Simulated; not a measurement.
**A Sn(100) slab cut from the Fd-3m phase: a line through an energy map**

How does the energy of a Sn(100) slab cut from the Fd-3m phase (18 atoms in the cell) vary with height of Sn13 above its place in the flat dimer, at height of Sn14 above its place in the flat dimer = 0.497 Å?

Computed with an electronic-structure code (DFT PBEsol, scalar-relativistic, plane waves, PAW, unless a step's input says otherwise).

1 further run of the same task is left out (set aside as unsound or not needed).

### 1 Starting point

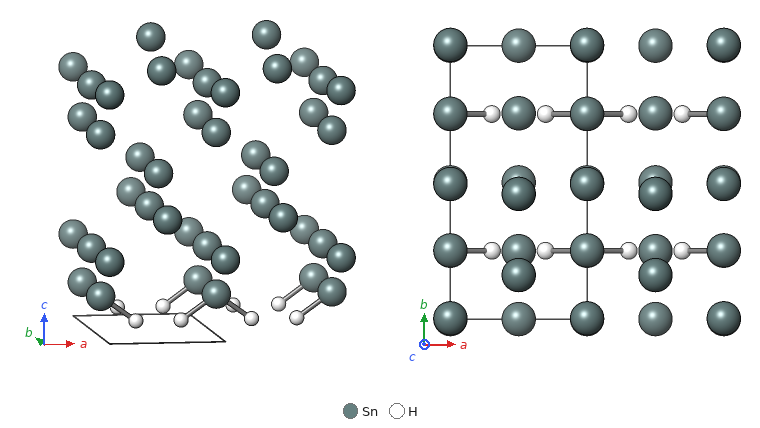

Start, viewed from the side (left, normal up) and from above (right); tin teal, hydrogen white; 2×1 surface cells, with atoms on the cell's edges repeated; the outline under the slab is one cell, and the vacuum is left out.

Coordinates:

```cif
data_structure
_symmetry_space_group_name_H-M 'Pm'
_symmetry_Int_Tables_number 6
_cell_length_a 9.2512
_cell_length_b 4.6256
_cell_length_c 23.6785
_cell_angle_alpha 90.000
_cell_angle_beta 90.000
_cell_angle_gamma 90.000
_cell_volume 1013.25
loop_
_atom_site_label
_atom_site_type_symbol
_atom_site_symmetry_multiplicity
_atom_site_Wyckoff_symbol
_atom_site_fract_x
_atom_site_fract_y
_atom_site_fract_z
_atom_site_occupancy
Sn1 Sn 1 a 0.25000 0.00000 0.21184 1
Sn2 Sn 1 a 0.75000 0.00000 0.21184 1
Sn3 Sn 1 a 0.50000 0.00000 0.28091 1
Sn4 Sn 1 a 0.00000 0.00000 0.28091 1
Sn5 Sn 1 b 0.50000 0.50000 0.34998 1
Sn6 Sn 1 b 0.00000 0.50000 0.34998 1
Sn7 Sn 1 b 0.75261 0.50000 0.41990 1
Sn8 Sn 1 b 0.24833 0.50000 0.41628 1
Sn9 Sn 1 a 0.75081 0.00000 0.48949 1
Sn10 Sn 1 a 0.25127 0.00000 0.48325 1
Sn11 Sn 1 a 0.00276 0.00000 0.56183 1
Sn12 Sn 1 a 0.49409 0.00000 0.55543 1
Sn13 Sn 1 b 0.16099 0.50000 0.59289 1
Sn14 Sn 1 b 0.45790 0.50000 0.63593 1
H1 H 2 c 0.25000 0.30459 0.16941 1
H2 H 2 c 0.75000 0.69724 0.16884 1
```

This is the geometry of the first run shown, built on a cell relaxed beforehand with the same method.

### 2 The scan

Atoms count from 1 in the order of the input.

Two atoms of the surface dimers are held at set heights.

First coordinate, height of Sn13 above its place in the flat dimer: 7 values from −0.771 to 0.746 Å. Second coordinate, height of Sn14 above its place in the flat dimer: 7 values from −0.771 to 0.746 Å.

Relaxed at each point: all atoms of the upper layers, but for the two heights. Points are written as (first, second).

### 3 The run at (−0.522 Å, 0.497 Å)

Input file input.yaml:

```yaml
crystal:
  lattice:
    - [4.6255803528, 0.0, 0.0]
    - [0.0, 9.2511607056, 0.0]
    - [0.0, 0.0, 23.678474177]
  atoms:
    - { symbol: Sn, position: [0.0, 0.25, 0.2118437377] }
    - { symbol: Sn, position: [0.0, 0.75, 0.2118437377] }
    - { symbol: Sn, position: [0.0, 0.5, 0.2809102496] }
    - { symbol: Sn, position: [0.0, 0.0, 0.2809102496] }
    - { symbol: Sn, position: [0.5, 0.5, 0.3499767614] }
    - { symbol: Sn, position: [0.5, 0.0, 0.3499767614] }
    - { symbol: Sn, position: [0.5, 0.7526135197, 0.4199030667] }
    - { symbol: Sn, position: [0.5, 0.2483314436, 0.4162847974] }
    - { symbol: Sn, position: [0.0, 0.7508057803, 0.489490061] }
    - { symbol: Sn, position: [0.0, 0.2512693729, 0.4832466478] }
    - { symbol: Sn, position: [0.0, 0.002755627, 0.5618252072] }
    - { symbol: Sn, position: [0.0, 0.494090137, 0.5554340545] }
    - { symbol: Sn, position: [0.5, 0.160992647, 0.5928909295] }
    - { symbol: Sn, position: [0.5, 0.4579040875, 0.635925797] }
    - { symbol: H, position: [-0.3045898427, 0.25, 0.1694126054] }
    - { symbol: H, position: [0.3045898427, 0.25, 0.1694126054] }
    - { symbol: H, position: [0.3027625626, 0.75, 0.1688415084] }
    - { symbol: H, position: [-0.3027625626, 0.75, 0.1688415084] }
basis:
  ecutwfc: 420
kpoints:
  mp_grid: { grid: [6, 3, 1] }
hamiltonian:
  xc: pbesol
scf:
  occupations: { method: gaussian, width: 0.05 }
output:
  forces: true
  eigenvalues: true
relax:
  adjacent_minimum: "off"
  f_tol: 0.03
  max_steps: 30
  constraints:
    - { sites: [0, 1, 2, 3, 4, 5, 14, 15, 16, 17] }
    - { sites: [12, 13], fix: z }
efield:
  axis: 3
  dipole_correction: true
  ramp_width: 0.04
```

Started as:

```bash
$ dft run input.yaml --threads 4 --pin off --max-ram 12288MiB --backend cpu --events-out ev --progress --plain --runs-dir out
```

Standard output:

```text
Warning: RAYON_NUM_THREADS=4 ignored (pool sized by the plan → 4); use --threads N
Engine: dft, aarch64-unknown-linux-gnu
Pseudopotentials: kind: paw
Pseudopotential: Sn, paw, valence charge 14, recommended cutoff 420 eV (normal), Sn.paw
Pseudopotential: H, paw, valence charge 1, recommended cutoff 420 eV (normal), H.paw
Functional definition: PBEsol
  exchange = pbesol_x
  correlation = pbesol_c
Crystal: 18 atoms, lattice volume = 1013.249 Å³
Basis set: ecut = 420 eV, 19795 PW (Γ), exchange–correlation on 64×128×320 points (8 copies of the dense FFT grid, shifted against one another)
Bands: 120, of which v1, the nominal top of the filled ones, is band 100 counted from 1 (99 counted from 0)
Symmetry: 2 space group operations
Space group: Pm (ITA 6), of the structure as read, at distance tolerance 1.0e-4 Å
k-points: 8 of 18 (time reversal used)
Non-local potential: Sn, projectors of the file, l = 0: 2, l = 1: 2, l = 2: 2, l = 3: 2
Non-local potential: H, projectors of the file, l = 0: 2, l = 1: 1
PAW form: soft (Blöchl's): semilocal exchange-correlation on the pseudo side does not see the compensation charge
PAW frozen core: Sn, regenerated for the run's functional, and the local potential with it (the file was generated under x = pbe(κ = 0.804, μ = 0.2195149727645171), c = pbe(β = 0.06672455060314922))
PAW one-centre angular grid: Sn, 590 points (default); XC on 64 Gauss nodes
PAW one-centre angular grid: H, 110 points (default); XC on 64 Gauss nodes
Initial density: superposition of atomic densities (neutral atoms: chi_scale 0, normalization atom), corrected by the library's trained network
Initial wavefunctions: pseudopotential atomic-orbital guess
Functional: x = pbesol(κ = 0.804, μ = 0.12345679012345678), c = pbesol(β = 0.046)
SCF iter   1: F=—  HF=-83355.610328 eV  |F-HF|=—  |Δ(HF+E_count)|=         —  Δρ=2.86e-3  dr2=3.91e-1  ethr=1.77e-3  p=0.026 e·Å  D=4.61e-3 V/Å  ΔV_dip=-0.11 eV  dr2_dipole=1.20e-1  V_vac-E_F(+/−)=4.35/4.46 eV  ⟨swp⟩=7.1  Hψ=3851  notcnv=0  defer=23
efield: sawtooth ramp at fractional position 0.8824 (placed from the atoms, in the widest stretch of the axis that holds none; the zero of the levels goes with the place), width 0.0400; the density the first Hamiltonian is built on has a dipole p = 0.026 e·Å; the dipole correction subtracts the counter field D = 4.61e-3 V/Å, which shifts the + side's vacuum level by -0.11 eV against the − side's; the planar-averaged density in the ramp window peaks in size at 1.5e-5 e/Å³
preconditioner: auto → LDOS  [insulator: Δε(μ)=0.134 eV  Ē_g=18.754 eV  σ=0.050 eV  W_gap=0.94  n_scr=166 (ndim 8)  ℏωp=16.5 eV  f_vac=0.479  D(μ)=0.83/eV (n_scr^D=2)  ε∞_Penn≈1.8  β→1.0]
SCF iter   2: F=—  HF=-83355.628077 eV  |F-HF|=—  |Δ(HF+E_count)|=   1.77e-2  Δρ=2.41e-3  dr2=5.37e-1  ethr=1.95e-4  p=0.134 e·Å  D=2.38e-2 V/Å  ΔV_dip=-0.56 eV  dr2_dipole=2.44e-1  V_vac-E_F(+/−)=4.08/4.65 eV  ⟨swp⟩=3.0  Hψ=2038  notcnv=0  defer=104
SCF iter   3: F=—  HF=-83355.551860 eV  |F-HF|=—  |Δ(HF+E_count)|=   7.62e-2  Δρ=4.43e-4  dr2=1.27e-2  ethr=1.95e-4  p=0.050 e·Å  D=8.99e-3 V/Å  ΔV_dip=-0.21 eV  dr2_dipole=4.64e-3  V_vac-E_F(+/−)=4.20/4.42 eV  ⟨swp⟩=3.2  Hψ=1219  notcnv=0  defer=104
SCF iter   4: F=—  HF=-83355.551580 eV  |F-HF|=—  |Δ(HF+E_count)|=   2.80e-4  Δρ=2.62e-4  dr2=4.45e-3  ethr=6.37e-6  p=0.074 e·Å  D=1.32e-2 V/Å  ΔV_dip=-0.31 eV  dr2_dipole=1.51e-4  V_vac-E_F(+/−)=4.19/4.50 eV  ⟨swp⟩=2.9  Hψ=1966  notcnv=0  defer=104
SCF iter   5: F=—  HF=-83355.550962 eV  |F-HF|=—  |Δ(HF+E_count)|=   6.18e-4  Δρ=8.28e-5  dr2=2.56e-4  ethr=2.22e-6  p=0.064 e·Å  D=1.15e-2 V/Å  ΔV_dip=-0.27 eV  dr2_dipole=1.75e-5  V_vac-E_F(+/−)=4.18/4.45 eV  ⟨swp⟩=2.0  Hψ=1006  notcnv=0  defer=104
SCF iter   6: F=-83355.550945 eV  HF=-83355.550950 eV  |F-HF|=5.04e-6  |Δ(HF+E_count)|=   1.25e-5  Δρ=3.25e-5  dr2=2.19e-5  ethr=1.12e-8  p=0.067 e·Å  D=1.19e-2 V/Å  ΔV_dip=-0.28 eV  dr2_dipole=2.22e-6  V_vac-E_F(+/−)=4.18/4.46 eV  ⟨swp⟩=14.2  Hψ=5682  notcnv=0
SCF 1 converged in 6 iterations: F = -83355.550945 eV  dr2 = 2.19e-5
relax step   1: F+E_penalty+E_count = -83355.55094453 eV  Δ(F+E_penalty+E_count) = +0.000e0 eV  max|allowed force component| = 7.697e-1 eV/Å  Δτ_max = 0.0000 Å  (6 SCF iters, dr2 threshold 2.25e-5 eV, accepted)
[... 13 lines left out ...]
relax step   2: F+E_penalty+E_count = -83355.62882216 eV  Δ(F+E_penalty+E_count) = -7.788e-2 eV  max|allowed force component| = 1.956e-1 eV/Å  Δτ_max = 0.1971 Å  (7 SCF iters, dr2 threshold 3.70e-5 eV, accepted)
[... 10 lines left out ...]
relax step   3: F+E_penalty+E_count = -83355.63776029 eV  Δ(F+E_penalty+E_count) = -8.938e-3 eV  max|allowed force component| = 2.807e-2 eV/Å  Δτ_max = 0.0625 Å  (7 SCF iters, dr2 threshold 2.39e-6 eV, accepted)
[... 9 lines left out ...]
relax step   4: F+E_penalty+E_count = -83355.63776040 eV  Δ(F+E_penalty+E_count) = -1.144e-7 eV  max|allowed force component| = 2.802e-2 eV/Å  Δτ_max = 0.0000 Å  (5 SCF iters, accepted)
SCF converged after 5 iterations
Free energy (F): -83355.637760 eV
Harris-Foulkes:  -83355.637760 eV  (|F-HF|=7.71e-10)
Internal energy: -83355.637760 eV  (E = F + TS)
E sigma→0 (E₀):  -83355.637760 eV
Entropy (-TS):   -0.000000 eV (-0.000 meV/atom)
Fermi energy:    1.290929 eV
Dipole field:    D = 0.010367 V/Å  (p = 0.058050 e·Å, saw-weighted, corrected)
Work function:   Φ+ = 4.2862 eV   Φ− = 4.5317 eV
Levels:          The Fermi level and band energies are counted from a zero that moves with the ramp; work functions are not
--- Per-component energies (eV) ---
  E_band       = -2972.336136
  E_kinetic    = 2671.836047
  E_local      = -104973.483252  (includes V_loc(G=0)·N_el)
  E_nonlocal   = -417.897593
  E_hartree    = 53066.414584
  E_xc         = -5332.508793
  E_vxc        = -1388.294281  (∫ρ·V_xc dr)
  E_paw        = -56930.387264  (= ΣΔE_a)
  E_vpaw       = -4996.798838  (= ΣTr[D̂ρ^β])
  E_aug_tail   = -0.004371  (compensation charges beyond the density's cutoff)
  E_efield     = 0.000301  (sawtooth field / dipole correction)
  E_vefield    = -0.532032  (∫n·V_field dr)
  E_ewald      = 28556.404824
  E_core_change = 3.987757  (= ΣΔE_core)
  E_smearing   = -0.000000  (= −TS)
  E_closure    = -0.000000  (closes the sum)
  Σ components = -83355.637760   (vs F -83355.637760, Δ=0.00e0)
--- Forces (eV/Å), atoms counted from 1 ---
  atom   1  Sn     0.00000000    -0.01001503     0.24578033
  atom   2  Sn     0.00000000    -0.00764161     0.18426332
  atom   3  Sn     0.00000000     0.06003816    -0.12606186
  atom   4  Sn     0.00000000    -0.04102083    -0.10155060
  atom   5  Sn     0.00000000     0.15539562     0.00588960
  atom   6  Sn     0.00000000    -0.14764560    -0.04763277
  atom   7  Sn     0.00000000    -0.00525032    -0.02802034
  atom   8  Sn     0.00000000    -0.02714193    -0.02724919
  atom   9  Sn     0.00000000     0.01367968     0.00774612
  atom  10  Sn     0.00000000     0.01445366    -0.00669693
  atom  11  Sn     0.00000000     0.00239209    -0.01024408
  atom  12  Sn     0.00000000    -0.00558005     0.02713001
  atom  13  Sn     0.00000000    -0.01465852    -0.08053039
  atom  14  Sn     0.00000000     0.00048333    -0.02366353
  atom  15  H      0.01182825     0.00681660    -0.01711155
  atom  16  H     -0.01182825     0.00681660    -0.01711155
  atom  17  H     -0.01629326    -0.00056501     0.00752504
  atom  18  H      0.01629326    -0.00056501     0.00752504
  max |Σ_I F_I| component: 1.33e-5 eV/Å
--- Band table (eV; the first three rows and the last of 8) ---
  k-point 0: bands = ["-20.4268", "-20.3899", "-20.3483", "-20.3325", "-20.3095", "-20.2087", "-20.1757", "-20.1542", "-20.1323", "-20.1236", "-20.1229", "-20.1192", "-20.1052", "-20.1003", "-20.0968", "-20.0692", "-20.0626", "-20.0421", "-20.0382", "-20.0257", "-20.0072", "-19.9999", "-19.9956", "-19.9919", "-19.9780", "-19.9628", "-19.9600", "-19.9571", "-19.9282", "-19.9265", "-19.9198", "-19.9019", "-19.8848", "-19.8759", "-19.8726", "-19.8574", "-19.8509", "-19.8456", "-19.8397", "-19.8289", "-19.8139", "-19.8063", "-19.7941", "-19.7891", "-19.7867", "-19.7781", "-19.7740", "-19.7617", "-19.7504", "-19.7479", "-19.7407", "-19.7389", "-19.7321", "-19.7180", "-19.7126", "-19.7092", "-19.6900", "-19.6871", "-19.6792", "-19.6698", "-19.6623", "-19.6493", "-19.6493", "-19.6269", "-19.6192", "-19.6135", "-19.6016", "-19.6011", "-19.5520", "-19.4835", "-8.8935", "-8.4226", "-7.6307", "-7.4446", "-7.4225", "-6.9622", "-6.9230", "-6.3358", "-4.9948", "-4.4864", "-4.3568", "-3.3779", "-3.1805", "-2.0762", "-1.7149", "-1.1934", "-0.9086", "-0.8650", "-0.8032", "-0.6745", "-0.4266", "-0.1001", "-0.0150", "0.2290", "0.3623", "0.3959", "0.6162", "0.8529", "0.9016", "1.0643", "1.4871", "1.7573", "2.1619", "2.2102", "2.3903", "2.5829", "2.6754", "2.8890", "3.2137", "3.6625", "3.9485", "4.0984", "4.1402", "4.5474", "4.5954", "4.6190", "4.6799", "5.0506", "5.0664", "5.2381"]
[... 3 lines left out ...]
--- Relaxed structure (4 steps of the walk, 4 accepted, 0 SCFs on fresh bases) ---
  F+E_penalty+E_count = -83355.63776040 eV   max|allowed force component| = 2.802e-2 eV/Å
  atoms:
    - { symbol: Sn, position: [0.0, 0.25, 0.2118437377] }
    - { symbol: Sn, position: [0.0, 0.75, 0.2118437377] }
    - { symbol: Sn, position: [0.0, 0.5, 0.2809102496] }
    - { symbol: Sn, position: [0.0, 0.0, 0.2809102496] }
    - { symbol: Sn, position: [0.5, 0.5, 0.3499767614] }
    - { symbol: Sn, position: [0.5, 0.0, 0.3499767614] }
    - { symbol: Sn, position: [0.5, 0.7512739167367322, 0.421327281037343] }
    - { symbol: Sn, position: [0.5, 0.24972917666175135, 0.41753640798699065] }
    - { symbol: Sn, position: [0.0, 0.7435239387809055, 0.49191120290685625] }
    - { symbol: Sn, position: [0.0, 0.257126332990265, 0.48554409772487284] }
    - { symbol: Sn, position: [0.0, 0.001705115971080364, 0.5611530068707076] }
    - { symbol: Sn, position: [0.0, 0.4919893972399695, 0.5632527973112286] }
    - { symbol: Sn, position: [0.5, 0.15938505438287498, 0.5928909295] }
    - { symbol: Sn, position: [0.5, 0.44928998599859626, 0.635925797] }
    - { symbol: H, position: [-0.3045898427, 0.25, 0.1694126054] }
    - { symbol: H, position: [0.3045898427, 0.25, 0.1694126054] }
    - { symbol: H, position: [0.3027625626, 0.75, 0.1688415084] }
    - { symbol: H, position: [-0.3027625626, 0.75, 0.1688415084] }
```

Wall time 2.1 min (4 threads of Arm Neoverse V2, shared host); peak memory 2.6 GiB.

The steps of the relaxation:

```csv
step,energy from step 1 (eV/cell),largest force component (eV/Å)
1,0.0000,0.7697
2,-0.0779,0.1956
3,-0.0868,0.0281
4,-0.0868,0.0280
```

Step 1 is the start.

The cell repeats along c, and a dipole correction in the vacuum removes the field between the copies.

Atoms 1, 2, 3, 4, 5, 6, 15, 16, 17, 18 (counted from 1; the input counts from 0) are held at their places.

From the log: gap on the mesh 0.31 eV (a mesh can miss band crossings, so it may be none); dipole along +c 0.058 e·Å per cell.

### 4 Grid point (−0.261 Å, 0.497 Å)

Edit input.yaml of step 3 so:

```diff
@@ -12,10 +12,10 @@
     - { symbol: Sn, position: [0.5, 0.0, 0.3499767614] }
-    - { symbol: Sn, position: [0.5, 0.7526135197, 0.4199030667] }
-    - { symbol: Sn, position: [0.5, 0.2483314436, 0.4162847974] }
-    - { symbol: Sn, position: [0.0, 0.7508057803, 0.489490061] }
-    - { symbol: Sn, position: [0.0, 0.2512693729, 0.4832466478] }
-    - { symbol: Sn, position: [0.0, 0.002755627, 0.5618252072] }
-    - { symbol: Sn, position: [0.0, 0.494090137, 0.5554340545] }
-    - { symbol: Sn, position: [0.5, 0.160992647, 0.5928909295] }
-    - { symbol: Sn, position: [0.5, 0.4579040875, 0.635925797] }
+    - { symbol: Sn, position: [0.5, 0.7535892714, 0.4212898368] }
+    - { symbol: Sn, position: [0.5, 0.2476792913, 0.4166308458] }
+    - { symbol: Sn, position: [0.0, 0.7550443542, 0.4921790475] }
+    - { symbol: Sn, position: [0.0, 0.2485307897, 0.4837311869] }
+    - { symbol: Sn, position: [0.0, 0.0099035613, 0.5652105007] }
+    - { symbol: Sn, position: [0.0, 0.4918367266, 0.5549707653] }
+    - { symbol: Sn, position: [0.5, 0.1624170052, 0.6039135992] }
+    - { symbol: Sn, position: [0.5, 0.4670234996, 0.635925797] }
     - { symbol: H, position: [-0.3045898427, 0.25, 0.1694126054] }
```

Started as:

```bash
$ dft run input.yaml --threads 4 --pin off --max-ram 12288MiB --backend cpu --events-out ev --progress --plain --runs-dir out
```

Standard output (excerpt; [...] marks lines left out):

```text
Warning: RAYON_NUM_THREADS=4 ignored (pool sized by the plan → 4); use --threads N
[...]
[... 4 set-up lines as earlier in the session ...]
[...]
Crystal: 18 atoms, lattice volume = 1013.249 Å³
[...]
    - { symbol: Sn, position: [0.0, 0.008786125756490269, 0.5638421850614098] }
    - { symbol: Sn, position: [0.0, 0.4904877512561886, 0.5629277864633596] }
    - { symbol: Sn, position: [0.5, 0.15851805847616085, 0.6039135992] }
    - { symbol: Sn, position: [0.5, 0.45796358026950423, 0.635925797] }
    - { symbol: H, position: [-0.3045898427, 0.25, 0.1694126054] }
    - { symbol: H, position: [0.3045898427, 0.25, 0.1694126054] }
    - { symbol: H, position: [0.3027625626, 0.75, 0.1688415084] }
    - { symbol: H, position: [-0.3027625626, 0.75, 0.1688415084] }
```

It took 2 min on 4 threads of Arm Neoverse V2, shared host; peak memory 2.6 GiB.

Step by step:

| step | E - E(step 1) (eV/cell) | largest force component (eV/Å) |
| --- | --- | --- |
| 1 | 0.0000 | 0.7884 |
| 2 | -0.0773 | 0.1849 |
| 3 | -0.0848 | 0.0368 |
| 4 | -0.0851 | 0.0081 |

Step 1 is the start.

This gives gap on the mesh 0.28 eV (a mesh can miss band crossings, so it may be none); dipole along +c 0.060 e·Å per cell.

(Part 1 of 4 ends here.)
